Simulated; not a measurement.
# Ca4AlO: a trial structure relaxed, part 2 of 4

Aim: relax a trial structure of Ca4AlO and see where it ends.

DFT PBE, scalar-relativistic, plane waves, PAW.

## Step 4: A loose first relaxation

File input.yaml:

```yaml
crystal:
  lattice:
    - [3.95211903, 0.0, 0.0]
    - [0.0, 3.95211903, 0.0]
    - [0.0, 0.0, 6.85386384]
  atoms:
    - { symbol: Ca, position: [0.0, 0.0, 0.71859187] }
    - { symbol: Ca, position: [0.0, 0.0, 0.28140813] }
    - { symbol: Ca, position: [0.5, 0.0, 0.0] }
    - { symbol: Ca, position: [0.0, 0.5, 0.0] }
    - { symbol: Al, position: [0.5, 0.5, 0.5] }
    - { symbol: O, position: [0.0, 0.0, 0.0] }
basis:
  ecutwfc: 420
kpoints:
  mp_grid: { grid: [4, 4, 4] }
hamiltonian:
  xc: pbe
scf:
  occupations: { method: gaussian, width: 0.1 }
  lower_state_search: "off"
output:
  forces: true
  stress: true
  eigenvalues: true
relax:
  adjacent_minimum: "off"
  f_tol: 0.04
  max_steps: 70
  cell: { stress_tol: 0.4 }
```

The run is started by

```console
$ dft run input.yaml --threads 1 --pin off --max-ram 2560MiB --backend cpu --events-out ev --progress --plain --runs-dir out
```

The log of the run:

```text
Warning: RAYON_NUM_THREADS=1 ignored (pool sized by the plan → 1); use --threads N
Engine: dft, x86_64-unknown-linux-gnu
Pseudopotentials: kind: paw
Pseudopotential: Ca, paw, valence charge 10, recommended cutoff 420 eV (normal), Ca.paw
Pseudopotential: Al, paw, valence charge 3, recommended cutoff 420 eV (normal), Al.paw
Pseudopotential: O, paw, valence charge 6, recommended cutoff 420 eV (normal), O.paw
Functional definition: PBE
  parameter kappa = 0.804
  parameter beta = 0.06672455060314922
  exchange = pbe_x(kappa = kappa, mu = beta*pi^2/3)
  correlation = pbe_c(beta = beta)
Crystal: 6 atoms, lattice volume = 107.052 Å³
Basis set: ecut = 420 eV, 2103 PW (Γ), exchange–correlation on 54×54×96 points (8 copies of the dense FFT grid, shifted against one another)
Bands: 31, of which v1, the nominal top of the filled ones, is band 25 counted from 1 (24 counted from 0)
Symmetry: 16 space group operations
Space group: P4/mmm (ITA 123), of the structure as read, at distance tolerance 4.7e-5 Å
k-points: 18 of 64
Non-local potential: Ca, projectors of the file, l = 0: 3, l = 1: 2, l = 2: 2
Non-local potential: Al, projectors of the file, l = 0: 2, l = 1: 2, l = 2: 1
Non-local potential: O, projectors of the file, l = 0: 2, l = 1: 2, l = 2: 1
PAW form: soft (Blöchl's): semilocal exchange-correlation on the pseudo side does not see the compensation charge
PAW one-centre angular grid: Ca, 110 points (default); XC on 64 Gauss nodes
PAW one-centre angular grid: Al, 110 points (default); XC on 64 Gauss nodes
PAW one-centre angular grid: O, 110 points (default); XC on 64 Gauss nodes
Initial density: superposition of atomic densities (neutral atoms: chi_scale 0, normalization atom), corrected by the library's trained network
Initial wavefunctions: pseudopotential atomic-orbital guess
Functional: x = pbe(κ = 0.804, μ = 0.2195149727645171), c = pbe(β = 0.06672455060314922)
SCF iter   1: F=—  HF=-8366.549205 eV  |F-HF|=—  |Δ(HF+E_count)|=         —  Δρ=6.06e-3  dr2=6.08e-2  ethr=1.77e-3  ⟨swp⟩=8.7  Hψ=2807  notcnv=0
preconditioner: auto → Kerker (q_TF=auto, 2.395 Å⁻¹)  [metal: Δε(μ)=0.064 eV  Ē_g=5.279 eV  σ=0.100 eV  W_gap=0.34  n_scr=20 (ndim 8)  ℏωp=13.9 eV  f_vac=0.000  D(μ)=4.13/eV (n_scr^D=36)]
SCF iter   2: F=—  HF=-8366.539342 eV  |F-HF|=—  |Δ(HF+E_count)|=   9.86e-3  Δρ=3.34e-3  dr2=2.30e-2  ethr=1.24e-4  ⟨swp⟩=1.9  Hψ=750  notcnv=0  defer=1
SCF iter   3: F=—  HF=-8366.534225 eV  |F-HF|=—  |Δ(HF+E_count)|=   5.12e-3  Δρ=1.37e-3  dr2=3.32e-3  ethr=4.69e-5  ⟨swp⟩=2.0  Hψ=626  notcnv=0  defer=1
SCF iter   4: F=—  HF=-8366.533379 eV  |F-HF|=—  |Δ(HF+E_count)|=   8.46e-4  Δρ=3.66e-4  dr2=2.10e-4  ethr=6.78e-6  ⟨swp⟩=2.0  Hψ=695  notcnv=0  defer=1
SCF iter   5: F=—  HF=-8366.533334 eV  |F-HF|=—  |Δ(HF+E_count)|=   4.50e-5  Δρ=1.14e-4  dr2=1.29e-5  ethr=4.29e-7  ⟨swp⟩=2.0  Hψ=677  notcnv=0  defer=1
SCF iter   6: F=—  HF=-8366.534528 eV  |F-HF|=—  |Δ(HF+E_count)|=   1.19e-3  Δρ=3.89e-5  dr2=9.33e-7  ethr=2.64e-8  ⟨swp⟩=2.0  Hψ=989  notcnv=0  defer=3
SCF iter   7: F=-8366.534528 eV  HF=-8366.534528 eV  |F-HF|=1.67e-8  |Δ(HF+E_count)|=   1.24e-7  Δρ=5.30e-6  dr2=3.90e-8  ethr=2.04e-10  ⟨swp⟩=6.1  Hψ=2553  notcnv=0
SCF 1 converged in 7 iterations: F = -8366.534528 eV  dr2 = 3.90e-8
relax step   1: F+E_penalty+E_count = -8366.53452762 eV  Δ(F+E_penalty+E_count) = +0.000e0 eV  max|allowed force component| = 7.690e0 eV/Å  Δτ_max = 0.0000 Å  P = +43.499 GPa  Ω = 107.052 Å³  (7 SCF iters, dr2 threshold 1.00e-7 eV, accepted)
Crystal: 6 atoms, lattice volume = 120.502 Å³
Basis set: ecut = 420 eV, 2343 PW (Γ), exchange–correlation on 54×54×96 points (8 copies of the dense FFT grid, shifted against one another)
Initial density: handed on by an earlier stage of this run
Initial wavefunctions: those handed on with the density
SCF iter   1: F=—  HF=-8370.954720 eV  |F-HF|=—  |Δ(HF+E_count)|=         —  Δρ=2.46e-2  dr2=1.61e0  ethr=3.10e-3  ⟨swp⟩=7.3  Hψ=2459  notcnv=0
preconditioner: auto → Kerker (q_TF=auto, 2.348 Å⁻¹)  [metal: Δε(μ)=0.069 eV  Ē_g=4.900 eV  σ=0.100 eV  W_gap=0.35  n_scr=36 (ndim 8)  ℏωp=13.1 eV  f_vac=0.000  D(μ)=4.76/eV (n_scr^D=36)]
SCF iter   2: F=—  HF=-8370.728217 eV  |F-HF|=—  |Δ(HF+E_count)|=   2.27e-1  Δρ=7.78e-3  dr2=4.58e-1  ethr=3.10e-3  ⟨swp⟩=2.1  Hψ=880  notcnv=0  defer=12
SCF iter   3: F=—  HF=-8370.666777 eV  |F-HF|=—  |Δ(HF+E_count)|=   6.14e-2  Δρ=3.98e-3  dr2=1.20e-1  ethr=9.34e-4  ⟨swp⟩=2.1  Hψ=676  notcnv=0  defer=20
SCF iter   4: F=—  HF=-8370.642407 eV  |F-HF|=—  |Δ(HF+E_count)|=   2.44e-2  Δρ=1.41e-3  dr2=4.09e-3  ethr=2.44e-4  ⟨swp⟩=1.9  Hψ=797  notcnv=0  defer=20
SCF iter   5: F=—  HF=-8370.641606 eV  |F-HF|=—  |Δ(HF+E_count)|=   8.01e-4  Δρ=4.30e-4  dr2=2.34e-4  ethr=8.35e-6  ⟨swp⟩=2.2  Hψ=758  notcnv=0  defer=20
SCF iter   6: F=—  HF=-8370.642209 eV  |F-HF|=—  |Δ(HF+E_count)|=   6.02e-4  Δρ=7.27e-5  dr2=8.69e-6  ethr=4.77e-7  ⟨swp⟩=2.1  Hψ=900  notcnv=0  defer=20
SCF iter   7: F=-8370.642207 eV  HF=-8370.642207 eV  |F-HF|=2.75e-7  |Δ(HF+E_count)|=   1.34e-6  Δρ=1.92e-5  dr2=4.65e-7  ethr=1.22e-9  ⟨swp⟩=7.2  Hψ=2886  notcnv=0
SCF 2 converged in 7 iterations: F = -8370.642207 eV  dr2 = 4.65e-7
relax step   2: F+E_penalty+E_count = -8370.64220698 eV  Δ(F+E_penalty+E_count) = -4.108e0 eV  max|allowed force component| = 3.082e0 eV/Å  Δτ_max = 0.1366 Å  P = +22.680 GPa  Ω = 120.502 Å³  energy of the carried Pulay correction = -8.495e-3 eV  (7 SCF iters, dr2 threshold 6.00e-7 eV, accepted)
Crystal: 6 atoms, lattice volume = 137.312 Å³
Basis set: ecut = 420 eV, 2673 PW (Γ), exchange–correlation on 54×54×96 points (8 copies of the dense FFT grid, shifted against one another)
iter 1 solved again at ethr=5.10e-4 eV; its pass at ethr=3.10e-3 eV (dr2=2.50e-1 eV) is discarded
SCF iter   1: F=—  HF=-8372.581603 eV  |F-HF|=—  |Δ(HF+E_count)|=         —  Δρ=1.09e-2  dr2=2.48e-1  ethr=5.10e-4  ⟨swp⟩=1.0  Hψ=2997  notcnv=0
preconditioner: auto → Kerker (q_TF=auto, 2.298 Å⁻¹)  [metal: Δε(μ)=0.056 eV  Ē_g=4.766 eV  σ=0.100 eV  W_gap=0.31  n_scr=36 (ndim 8)  ℏωp=12.3 eV  f_vac=0.000  D(μ)=4.63/eV (n_scr^D=36)]
SCF iter   2: F=—  HF=-8372.541067 eV  |F-HF|=—  |Δ(HF+E_count)|=   4.05e-2  Δρ=3.55e-3  dr2=6.53e-2  ethr=5.06e-4  ⟨swp⟩=2.1  Hψ=798  notcnv=0
SCF iter   3: F=—  HF=-8372.532094 eV  |F-HF|=—  |Δ(HF+E_count)|=   8.97e-3  Δρ=1.98e-3  dr2=2.14e-2  ethr=1.33e-4  ⟨swp⟩=1.2  Hψ=705  notcnv=0
SCF iter   4: F=—  HF=-8372.527973 eV  |F-HF|=—  |Δ(HF+E_count)|=   4.12e-3  Δρ=5.84e-4  dr2=1.04e-3  ethr=4.37e-5  ⟨swp⟩=2.0  Hψ=639  notcnv=0
SCF iter   5: F=—  HF=-8372.527717 eV  |F-HF|=—  |Δ(HF+E_count)|=   2.56e-4  Δρ=2.01e-4  dr2=1.19e-4  ethr=2.12e-6  ⟨swp⟩=2.0  Hψ=681  notcnv=0
SCF iter   6: F=—  HF=-8372.528719 eV  |F-HF|=—  |Δ(HF+E_count)|=   1.00e-3  Δρ=4.98e-5  dr2=3.54e-6  ethr=2.43e-7  ⟨swp⟩=2.3  Hψ=952  notcnv=0  defer=2
SCF iter   7: F=-8372.528719 eV  HF=-8372.528719 eV  |F-HF|=1.46e-7  |Δ(HF+E_count)|=   1.11e-7  Δρ=1.21e-5  dr2=2.74e-7  ethr=1.22e-9  ⟨swp⟩=8.4  Hψ=2700  notcnv=0
SCF 3 converged in 7 iterations: F = -8372.528719 eV  dr2 = 2.74e-7
relax step   3: F+E_penalty+E_count = -8372.52871890 eV  Δ(F+E_penalty+E_count) = -1.887e0 eV  max|allowed force component| = 1.267e0 eV/Å  Δτ_max = 0.0494 Å  P = +10.292 GPa  Ω = 137.312 Å³  energy of the carried Pulay correction = -1.781e-2 eV  (7 SCF iters, dr2 threshold 6.00e-7 eV, accepted)
[... from here on, the SCF cycles and remarks between the steps are left out ...]
relax step   4: F+E_penalty+E_count = -8373.20592477 eV  Δ(F+E_penalty+E_count) = -6.772e-1 eV  max|allowed force component| = 4.733e-1 eV/Å  Δτ_max = 0.0224 Å  P = +4.034 GPa  Ω = 151.164 Å³  energy of the carried Pulay correction = -2.459e-2 eV  (7 SCF iters, dr2 threshold 6.00e-7 eV, accepted)
relax step   5: F+E_penalty+E_count = -8373.40889086 eV  Δ(F+E_penalty+E_count) = -2.030e-1 eV  max|allowed force component| = 3.175e-1 eV/Å  Δτ_max = 0.0001 Å  P = +0.684 GPa  Ω = 161.811 Å³  energy of the carried Pulay correction = -2.934e-2 eV  (7 SCF iters, dr2 threshold 6.00e-7 eV, accepted)
relax step   6: F+E_penalty+E_count = -8373.44160071 eV  Δ(F+E_penalty+E_count) = -3.271e-2 eV  max|allowed force component| = 1.484e-1 eV/Å  Δτ_max = 0.0163 Å  P = -0.300 GPa  Ω = 165.280 Å³  energy of the carried Pulay correction = -3.081e-2 eV  (5 SCF iters, dr2 threshold 6.00e-7 eV, accepted)
relax step   7: F+E_penalty+E_count = -8373.45766848 eV  Δ(F+E_penalty+E_count) = -1.607e-2 eV  max|allowed force component| = 4.605e-2 eV/Å  Δτ_max = 0.0217 Å  P = +0.285 GPa  Ω = 163.969 Å³  energy of the carried Pulay correction = -3.025e-2 eV  (7 SCF iters, dr2 threshold 6.00e-7 eV, accepted)
relax step   8: F+E_penalty+E_count = -8373.45890818 eV  Δ(F+E_penalty+E_count) = -1.240e-3 eV  max|allowed force component| = 3.502e-2 eV/Å  Δτ_max = 0.0052 Å  P = -0.030 GPa  Ω = 164.746 Å³  energy of the carried Pulay correction = -3.058e-2 eV  (5 SCF iters, dr2 threshold 5.06e-7 eV, accepted)
relax step   9: F+E_penalty+E_count = -8373.80727135 eV  Δ(F+E_penalty+E_count) = -3.484e-1 eV  max|allowed force component| = 1.137e-2 eV/Å  Δτ_max = 0.0000 Å  P = +2.220 GPa  Ω = 164.746 Å³  stress off target by 3.11e0 GPa  SCF on the basis re-selected at this cell (its energy is not comparable with the rows above)  (8 SCF iters)
relax step  10: F+E_penalty+E_count = -8373.90833116 eV  Δ(F+E_penalty+E_count) = -1.011e-1 eV  max|allowed force component| = 5.754e-2 eV/Å  Δτ_max = 0.0017 Å  P = +0.705 GPa  Ω = 173.875 Å³  energy of the carried Pulay correction = -5.533e-3 eV  (7 SCF iters, dr2 threshold 6.00e-7 eV, accepted)
relax step  11: F+E_penalty+E_count = -8373.92947646 eV  Δ(F+E_penalty+E_count) = -2.115e-2 eV  max|allowed force component| = 2.395e-4 eV/Å  Δτ_max = 0.0241 Å  P = -0.094 GPa  Ω = 180.924 Å³  energy of the carried Pulay correction = -1.160e-2 eV  (7 SCF iters, dr2 threshold 6.00e-7 eV, accepted)
Basis set: ecut = 420 eV, 3589 PW (Γ), exchange–correlation on 64×64×120 points (8 copies of the dense FFT grid, shifted against one another)
iter 1 solved again at ethr=1.70e-6 eV; its pass at ethr=3.10e-3 eV (dr2=8.34e-4 eV) is discarded
SCF iter   1: F=—  HF=-8373.945881 eV  |F-HF|=—  |Δ(HF+E_count)|=         —  Δρ=4.67e-4  dr2=7.19e-5  ethr=1.70e-6  ⟨swp⟩=3.2  Hψ=4256  notcnv=0
preconditioner: auto → Kerker (q_TF=auto, 2.195 Å⁻¹)  [metal: Δε(μ)=0.041 eV  Ē_g=4.181 eV  σ=0.100 eV  W_gap=0.22  n_scr=38 (ndim 8)  ℏωp=10.7 eV  f_vac=0.000  D(μ)=4.15/eV (n_scr^D=28)]
SCF iter   2: F=—  HF=-8373.945645 eV  |F-HF|=—  |Δ(HF+E_count)|=   2.36e-4  Δρ=2.26e-4  dr2=2.35e-5  ethr=1.47e-7  ⟨swp⟩=2.0  Hψ=778  notcnv=0
SCF iter   3: F=—  HF=-8373.945685 eV  |F-HF|=—  |Δ(HF+E_count)|=   4.04e-5  Δρ=1.10e-4  dr2=2.85e-6  ethr=4.80e-8  ⟨swp⟩=2.0  Hψ=654  notcnv=0
SCF iter   4: F=—  HF=-8373.945704 eV  |F-HF|=—  |Δ(HF+E_count)|=   1.84e-5  Δρ=4.37e-6  dr2=3.02e-8  ethr=5.82e-9  ⟨swp⟩=2.1  Hψ=807  notcnv=0
SCF iter   5: F=—  HF=-8373.945704 eV  |F-HF|=—  |Δ(HF+E_count)|=   1.77e-8  Δρ=1.05e-6  dr2=4.07e-9  ethr=7.84e-12  ⟨swp⟩=4.9  Hψ=1977  notcnv=0
SCF iter   6: F=-8373.945704 eV  HF=-8373.945704 eV  |F-HF|=1.26e-10  |Δ(HF+E_count)|=  4.60e-10  Δρ=3.43e-7  dr2=4.53e-10  ethr=7.84e-12  ⟨swp⟩=3.9  Hψ=1532  notcnv=0
SCF 12 converged in 6 iterations: F = -8373.945704 eV  dr2 = 4.53e-10
relax step  12: F+E_penalty+E_count = -8373.94570374 eV  Δ(F+E_penalty+E_count) = -1.623e-2 eV  max|allowed force component| = 8.896e-5 eV/Å  Δτ_max = 0.0000 Å  P = -0.055 GPa  Ω = 180.924 Å³  stress off target by 1.55e-1 GPa  SCF on the basis re-selected at this cell (its energy is not comparable with the rows above)  (6 SCF iters)
basis re-selected at this cell: Δ(F+E_penalty+E_count) = -1.623e-2 eV, ΔP = +0.039 GPa vs the last step (what re-selecting the basis moved, of the pressure what is left beyond the Pulay correction that the steps carried, after the strain that the cell walked since its last selection, with what the two solves' SCF thresholds leave and, on support functions, any second-order correction that the steps lacked; it is no measure of the basis error at this ecutwfc). The dense FFT grid was sized anew with the basis: this SCF ran on 32×32×60 points, the steps before it on 30×30×60, so part of this shift can come from that change (see relax.cell in the input reference). This SCF's stress stands 1.55e-1 GPa from its target on what of the cell is left free (relax.cell.stress_tol is 4.00e-1 GPa) and its largest allowed force component is 8.90e-5 eV/Å (relax.f_tol is 4.00e-2 eV/Å): within both
SCF converged after 6 iterations
Free energy (F): -8373.945704 eV
Harris-Foulkes:  -8373.945704 eV  (|F-HF|=1.26e-10)
Internal energy: -8373.924954 eV  (E = F + TS)
E sigma→0 (E₀):  -8373.935329 eV
Entropy (-TS):   -0.020750 eV (-3.458 meV/atom)
Fermi energy:    5.636091 eV
--- Per-component energies (eV) ---
  E_band       = -690.127310
  E_kinetic    = 1304.725779
  E_local      = -4662.821524  (includes V_loc(G=0)·N_el)
  E_nonlocal   = 313.797044
  E_hartree    = 1727.322584
  E_xc         = -659.041347
  E_vxc        = -803.281198  (∫ρ·V_xc dr)
  E_paw        = -4058.378793  (= ΣΔE_a)
  E_vpaw       = -297.194141  (= ΣTr[D̂ρ^β])
  E_aug_tail   = 0.002400  (compensation charges beyond the density's cutoff)
  E_ewald      = -2339.531097
  E_smearing   = -0.020750  (= −TS)
  E_closure    = -0.000000  (closes the sum)
  Σ components = -8373.945704   (vs F -8373.945704, Δ=0.00e0)
--- Forces (eV/Å), atoms counted from 1 ---
  atom   1  Ca    -0.00000000     0.00000000     0.00008896
  atom   2  Ca     0.00000000     0.00000000    -0.00008896
  atom   3  Ca    -0.00000000     0.00000000    -0.00000000
  atom   4  Ca    -0.00000000    -0.00000000     0.00000000
  atom   5  Al    -0.00000000     0.00000000     0.00000000
  atom   6  O      0.00000000     0.00000000     0.00000000
  max |Σ_I F_I| component: 4.07e-20 eV/Å
--- Stress (GPa, compression-positive) ---
       -0.154562       0.000000      -0.000000
        0.000000      -0.154562       0.000000
       -0.000000       0.000000       0.144253
  P = ⅓ Tr σ = -0.0550 GPa (-0.550 kbar)
--- Band table (eV; the first three rows and the last of 18) ---
  k-point 0: bands = ["-36.4737", "-36.4470", "-35.9381", "-35.8060", "-17.6659", "-17.4457", "-17.4243", "-17.4243", "-17.3925", "-17.3925", "-17.2064", "-17.2064", "-17.0274", "-16.9138", "-16.7167", "-16.7167", "-13.5428", "0.3959", "0.7425", "1.5507", "1.5507", "3.3976", "3.7966", "6.0346", "6.3187", "6.5323", "6.6707", "6.6707", "6.7159", "6.7159", "6.9172"]
  k-point 1: bands = ["-36.4736", "-36.4471", "-35.9381", "-35.8060", "-17.6686", "-17.4397", "-17.4222", "-17.4222", "-17.3950", "-17.3950", "-17.2061", "-17.2061", "-17.0313", "-16.9138", "-16.7166", "-16.7166", "-13.5421", "0.3263", "0.8655", "1.5512", "1.5512", "2.8879", "4.4479", "6.0248", "6.4124", "6.5197", "6.5197", "6.5343", "6.8730", "6.8730", "6.9578"]
  k-point 2: bands = ["-36.4735", "-36.4473", "-35.9381", "-35.8060", "-17.6711", "-17.4337", "-17.4196", "-17.4196", "-17.3979", "-17.3979", "-17.2058", "-17.2058", "-17.0352", "-16.9138", "-16.7166", "-16.7166", "-13.5413", "0.2772", "0.9783", "1.5515", "1.5515", "2.6084", "4.9451", "5.9276", "6.4512", "6.4512", "6.5362", "6.5769", "6.9232", "6.9468", "6.9468"]
  k-point 17: bands = ["-36.4722", "-36.4458", "-35.8690", "-35.8690", "-17.9498", "-17.6559", "-17.4407", "-17.4407", "-17.4061", "-17.4061", "-17.3893", "-17.2903", "-16.9688", "-16.9688", "-16.7117", "-16.5593", "-12.2106", "-0.0728", "-0.0728", "0.3295", "2.1034", "4.5210", "4.5210", "5.1468", "5.9000", "5.9000", "6.0196", "6.2735", "6.8780", "6.8780", "7.4582"]
--- Relaxed structure (10 steps of the walk, 10 accepted, 2 SCFs on fresh bases) ---
  F+E_penalty+E_count = -8373.94570374 eV   max|allowed force component| = 8.896e-5 eV/Å   (the final SCF, on the basis selected at the relaxed cell)
  cell:  # Å, volume = 180.9237 Å³
    - [4.4900694963, 7.213585449810967e-34, 0.0]
    - [7.213585449810967e-34, 4.4900694963, 0.0]
    - [0.0, 0.0, 8.974069986108656]
  atoms:
    - { symbol: Ca, position: [6.538787828077428e-35, -2.220840116280543e-35, 0.6781198324644135] }
    - { symbol: Ca, position: [7.071789455984759e-35, -1.6116953986721656e-35, 0.3218801675355865] }
    - { symbol: Ca, position: [0.5, -1.3642303571437635e-35, 0.0] }
    - { symbol: Ca, position: [3.474980256231542e-34, 0.5, 0.0] }
    - { symbol: Al, position: [0.5, 0.5, 0.5000000000000001] }
    - { symbol: O, position: [-8.423329298178345e-35, 2.2716021760812413e-35, 0.0] }
```

Wall time 2.1 min (1 thread of Intel Xeon at 2.50GHz (Skylake/Cascade Lake), shared host); peak memory 0.45 GiB.

Relaxation path:

| step | E - E(step 1) (eV/cell) | largest force component (eV/Å) | pressure (GPa) | volume (Å³) |
| --- | --- | --- | --- | --- |
| 1 | 0.0000 | 7.6897 | 43.50 | 107.05 |
| 2 | -4.1077 | 3.0816 | 22.68 | 120.50 |
| 3 | -5.9942 | 1.2672 | 10.29 | 137.31 |
| 4 | -6.6714 | 0.4733 | 4.03 | 151.16 |
| 5 | -6.8744 | 0.3175 | 0.68 | 161.81 |
| 6 | -6.9071 | 0.1484 | -0.30 | 165.28 |
| 7 | -6.9231 | 0.0461 | 0.29 | 163.97 |
| 8 | -6.9244 | 0.0350 | -0.03 | 164.75 |
| 9 | -7.2727 | 0.0114 | 2.22 | 164.75 |
| 10 | -7.3738 | 0.0575 | 0.70 | 173.88 |
| 11 | -7.3949 | 0.0002 | -0.09 | 180.92 |
| 12 | -7.4112 | 0.0001 | -0.05 | 180.92 |

Step 1 is the start. Steps 9, 12 each repeat the geometry before them on a plane-wave basis chosen anew, so the energy can jump there without any move.

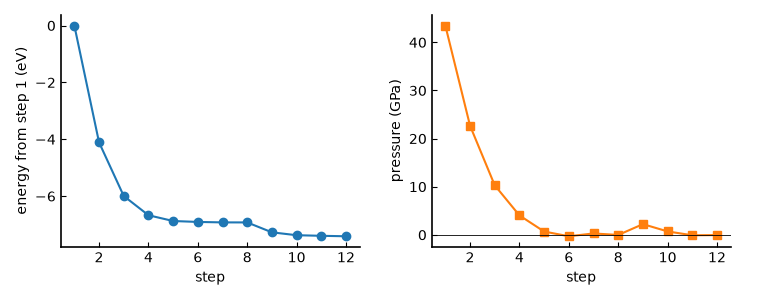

Energy and pressure along the relaxation.

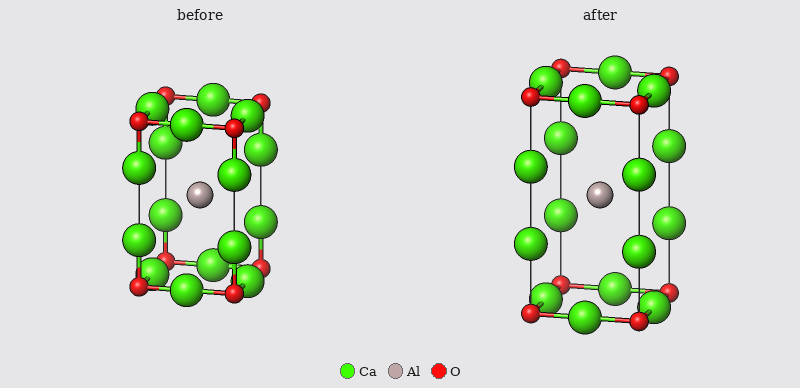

Before and after, at one scale.

|  | before | after | change |
| --- | --- | --- | --- |
| a (Å) | 3.952 | 4.490 | +13.6 % |
| b (Å) | 3.952 | 4.490 | +13.6 % |
| c (Å) | 6.854 | 8.974 | +30.9 % |
| volume (Å³/atom) | 17.84 | 30.15 | +69.0 % |
| shortest distance (Å) | 1.929 | 2.245 | +16.4 % |
| space group (0.01 Å) | P4/mmm | P4/mmm | same |

Forces and stress were held to the start's 16 operations: a distortion of lower symmetry was not tested.

## Step 5: Spin check on a coarse mesh

File input.yaml:

```yaml
crystal:
  lattice:
    - [4.4900694963, 0.0, 0.0]
    - [0.0, 4.4900694963, 0.0]
    - [0.0, 0.0, 8.9740699861]
  atoms:
    - { symbol: Ca, position: [0.0, 0.0, 0.6781198325] }
    - { symbol: Ca, position: [0.0, 0.0, 0.3218801675] }
    - { symbol: Ca, position: [0.5, 0.0, 0.0] }
    - { symbol: Ca, position: [0.0, 0.5, 0.0] }
    - { symbol: Al, position: [0.5, 0.5, 0.5] }
    - { symbol: O, position: [0.0, 0.0, 0.0], spin: 1.0 }
basis:
  ecutwfc: 420
kpoints:
  mp_grid: { grid: [4, 4, 2] }
hamiltonian:
  xc: pbe
scf:
  occupations: { method: gaussian, width: 0.1 }
  lower_state_search: "off"
output:
  forces: true
  stress: true
  eigenvalues: true
  populations: true
magnetization:
  spin_polarized: true
```

The run is started by

```console
$ dft run input.yaml --threads 1 --pin off --max-ram 2560MiB --backend cpu --events-out ev --progress --plain --runs-dir out
```

The log of the run, shortened:

```text
[...]
SCF converged after 19 iterations
Magnetization: -0.0000 μB (24.5000 up, 24.5000 down)
Absolute magnetization: 0.0000 μB (∫|ρ↑−ρ↓|, with the PAW one-centre terms)
Spin contamination: 0.0000 ħ² per cell (⟨S²⟩ above its minimum at these occupations)
[...]
       -0.000000       0.000000      -0.102627
  P = ⅓ Tr σ = -0.1061 GPa (-1.061 kbar)
--- Band table (eV; the first three rows and the last of 24) ---
[...]
--- Löwdin populations: 6 sites ---
  site symbol       q [e]    m [muB]
     0     Ca      8.7061    -0.0000
     1     Ca      8.7061    -0.0000
     2     Ca      8.8556    -0.0000
     3     Ca      8.8556    -0.0000
     4     Al      4.6736     0.0000
     5      O      7.4066     0.0000
  spilling = 0.036659 (of n_electrons = 49.000000)
```

It took 38 s on 1 thread of Intel Xeon at 2.50GHz (Skylake/Cascade Lake), shared host; peak memory 0.47 GiB.

Site by site:

| atom | Löwdin electrons |
| --- | --- |
| Ca1 | 8.71 |
| Ca2 | 8.71 |
| Ca3 | 8.86 |
| Ca4 | 8.86 |
| Al5 | 4.67 |
| O6 | 7.41 |

The Löwdin counts miss 1.80 of the 49 electrons, which the atomic orbitals do not span, so they are no charges.

The same cell is solved with trial moments on O. The largest site moment that stays is 0.00 μB and the cell's total 0.00 μB. The workflow keeps spin only above 0.25 μB on a site, so the next run goes without spin.

[end of part 2 of 4]
